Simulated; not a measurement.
**BFH5NOSi: a short trajectory**

What does BFH5NOSi do in its first 60 fs with a Nosé-Hoover thermostat, with the temperature set to 300 K?

Program: an electronic-structure code, Gaussian basis. Level of theory: revPBE/def2-SVP. These are calculated values, not measurements.

### 1 The geometry

The structure was relaxed beforehand with PBE0-D4 in a triple-zeta def2 set.

SMILES `NB(F)O[SiH3]`, 10 atoms, charge 0, spin multiplicity 1.

Atoms are counted from 1 here; the program's logs count them from 0.

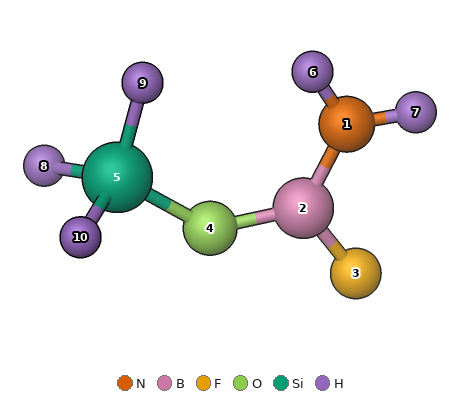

The structure; nitrogen orange, boron pink, fluorine amber, oxygen green, silicon teal, hydrogen purple; atoms are numbered from 1 in the order of the file.

### 2 The run

in.yaml

```yaml
crystal:
  periodic: [false, false, false]
  atoms:
    - {symbol: N, position_ang: [-1.022917, 0.822602, 1.118534]}
    - {symbol: B, position_ang: [-0.481172, 1.141424, -0.134307]}
    - {symbol: F, position_ang: [-0.768919, 2.332439, -0.671128]}
    - {symbol: O, position_ang: [0.327486, 0.315975, -0.854265]}
    - {symbol: Si, position_ang: [0.977180, -1.179594, -0.699780]}
    - {symbol: H, position_ang: [-0.856785, -0.047615, 1.589393]}
    - {symbol: H, position_ang: [-1.615706, 1.462670, 1.614932]}
    - {symbol: H, position_ang: [0.506812, -2.029593, -1.819338]}
    - {symbol: H, position_ang: [0.562026, -1.798640, 0.591046]}
    - {symbol: H, position_ang: [2.455093, -1.070768, -0.732288]}
basis:
  gaussian: {orbitals: def2-SVP}
hamiltonian: {xc: {name: revPBE}}
md: {timestep: 2 fs, n_steps: 30, ensemble: nvt_nose_hoover, temperature: 300, initial_velocities: maxwell_boltzmann, seed: 884}
```

The run is started by

```bash
dft run in.yaml --threads 4 --pin off --events-out ev --progress --plain --max-ram 10444MiB
```

The log of the run (excerpt; [...] marks lines left out):

```text
Functional definition: revPBE
  name "revPBE"
  cite "Zhang & Yang, Phys. Rev. Lett. 80, 890 (1998) doi:10.1103/PhysRevLett.80.890"
  cite "Perdew, Burke & Ernzerhof, Phys. Rev. Lett. 77, 3865 (1996) doi:10.1103/PhysRevLett.77.3865"
[...]
1103 factors; their error is unknown
[...]
mean field -14882.33885281 eV, -546.9158652291 hartree, gradient 6.5e-5 eV, S^2 0.000000; 0 other end points of the search recorded, 0 dependent functions left out
[...]
reference -14882.33889871 eV, -546.9158669159 hartree; 24, 24 occupied and 75, 75 virtual orbitals, 1103 factors
md step     0: t =     0.00 fs  T =   300.0 K  F+E_penalty+E_count = -14882.33885281 eV  E_kin = 0.310224 eV  conserved = -14882.02862881 eV  (26 SCF iters)
[...]
md step     7: t =    14.00 fs  T =   175.3 K  F+E_penalty+E_count = -14882.16843965 eV  E_kin = 0.181314 eV  conserved = -14881.98830760 eV  (29 SCF iters)
[...]
md step    14: t =    28.00 fs  T =   120.1 K  F+E_penalty+E_count = -14882.12023635 eV  E_kin = 0.124166 eV  conserved = -14882.00182308 eV  (30 SCF iters)
[...]
md step    21: t =    42.00 fs  T =   280.6 K  F+E_penalty+E_count = -14882.29339623 eV  E_kin = 0.290141 eV  conserved = -14882.01753074 eV  (29 SCF iters)
[...]
md step    28: t =    56.00 fs  T =   110.9 K  F+E_penalty+E_count = -14882.04284586 eV  E_kin = 0.114703 eV  conserved = -14881.95304577 eV  (30 SCF iters)
[...]
md step    29: t =    58.00 fs  T =   192.1 K  F+E_penalty+E_count = -14882.15873008 eV  E_kin = 0.198648 eV  conserved = -14881.98636448 eV  (30 SCF iters)
[...]
md step    30: t =    60.00 fs  T =   175.7 K  F+E_penalty+E_count = -14882.10170849 eV  E_kin = 0.181704 eV  conserved = -14881.94802954 eV  (28 SCF iters)
Total energy: -14882.10175448 eV, -546.9071520261 hartree
Atom 0 at    -1.064283     0.825718     1.089985 Å, force    -0.628439     3.817873    -1.384904 eV/Å
Atom 1 at    -0.462248     1.168294    -0.156636 Å, force    -0.797980     0.068955     0.663892 eV/Å
Atom 2 at    -0.790580     2.402334    -0.636808 Å, force     0.546582    -0.374390    -0.409603 eV/Å
Atom 3 at     0.355023     0.284836    -0.821384 Å, force    -0.674885     1.622133    -0.591924 eV/Å
Atom 4 at     0.998169    -1.220782    -0.710230 Å, force     0.739783    -0.143289     0.473591 eV/Å
Atom 5 at    -1.001468    -0.062258     1.413703 Å, force     0.153946    -3.691201     1.634582 eV/Å
Atom 6 at    -1.838407     1.387965     1.480259 Å, force     0.555552    -0.322142    -0.158609 eV/Å
Atom 7 at     0.168751    -2.251446    -1.378324 Å, force    -0.138944    -0.234496    -0.269478 eV/Å
Atom 8 at     1.110995    -1.522999     0.746980 Å, force     0.033962    -0.356451     0.278546 eV/Å
Atom 9 at     2.369825    -1.042208    -1.260274 Å, force     0.210423    -0.386992    -0.236094 eV/Å
Dipole moment:    -0.155681    -0.412497     0.291152 e Å
```

It took 23 s on 4 threads of Arm Neoverse V2, shared host.

### 3 Frames and traces

One row in 2; energies are counted from the first frame:

| time (fs) | T (K) | potential (meV) | conserved (meV) | N1–H6 (Å) |
| --- | --- | --- | --- | --- |
| 0.0 | 300 | 0.0 | 0.00 | 1.003 |
| 4.0 | 185 | 147.2 | 27.85 | 1.039 |
| 8.0 | 149 | 169.4 | 12.90 | 1.015 |
| 12.0 | 174 | 160.0 | 29.09 | 1.033 |
| 16.0 | 238 | 94.3 | 28.87 | 1.033 |
| 20.0 | 232 | 97.3 | 24.29 | 1.020 |
| 24.0 | 202 | 146.3 | 40.00 | 1.056 |
| 28.0 | 120 | 218.6 | 26.81 | 0.993 |
| 32.0 | 159 | 196.4 | 43.80 | 1.074 |
| 36.0 | 206 | 158.3 | 51.21 | 0.965 |
| 40.0 | 238 | 132.6 | 55.86 | 1.089 |
| 44.0 | 214 | 197.1 | 92.54 | 0.945 |
| 48.0 | 180 | 217.5 | 73.85 | 1.097 |
| 52.0 | 142 | 295.7 | 110.24 | 0.940 |
| 56.0 | 111 | 296.0 | 75.58 | 1.103 |
| 60.0 | 176 | 237.1 | 80.60 | 0.947 |

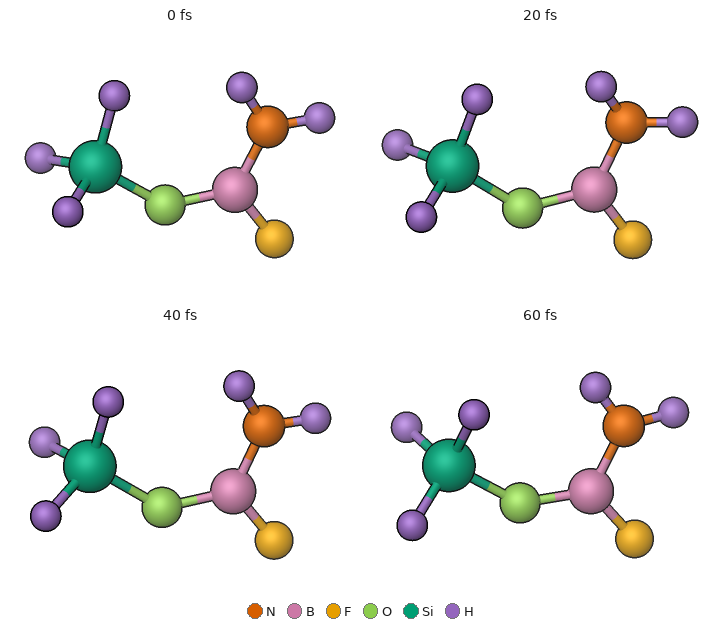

Four frames; sticks are those of the first frame.

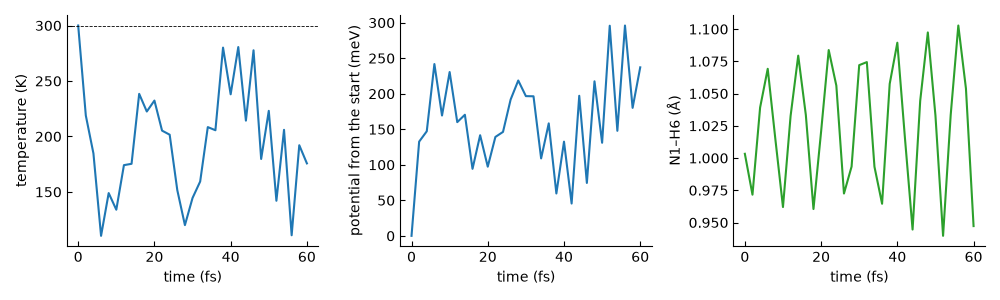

Temperature (the set value dashed), potential energy and the bond that swings most.

Positions (Å) and forces (eV/Å) at 60.0 fs:

```xyz
10

N    -1.064    0.826    1.090   -0.628    3.818   -1.385
B    -0.462    1.168   -0.157   -0.798    0.069    0.664
F    -0.791    2.402   -0.637    0.547   -0.374   -0.410
O     0.355    0.285   -0.821   -0.675    1.622   -0.592
Si    0.998   -1.221   -0.710    0.740   -0.143    0.474
H    -1.001   -0.062    1.414    0.154   -3.691    1.635
H    -1.838    1.388    1.480    0.556   -0.322   -0.159
H     0.169   -2.251   -1.378   -0.139   -0.234   -0.269
H     1.111   -1.523    0.747    0.034   -0.356    0.279
H     2.370   -1.042   -1.260    0.210   -0.387   -0.236
```

### 4 Results

| quantity | value |
| --- | --- |
| length | 30 steps of 2.0 fs |
| temperature, first and last frame | 300, 176 K |
| temperature, second half | mean 202 K, from 111 to 281 K |
| swing of the potential | 296 meV |
| largest change of the conserved energy | 110.24 meV |
| range of N1–H6 | 0.940 to 1.103 Å |

From 300 K at the start the temperature swings between 110 and 300 K: with 10 atoms it has no steady value yet; energy flows between kinetic and potential parts, and any thermostat adds or takes heat. The conserved energy moves by 110.24 meV, 37.2 % of the potential's swing: the step is long for the fastest motion. N1–H6 swings most, by 0.16 Å; no bond breaks. A run of 60 fs gives no averages.
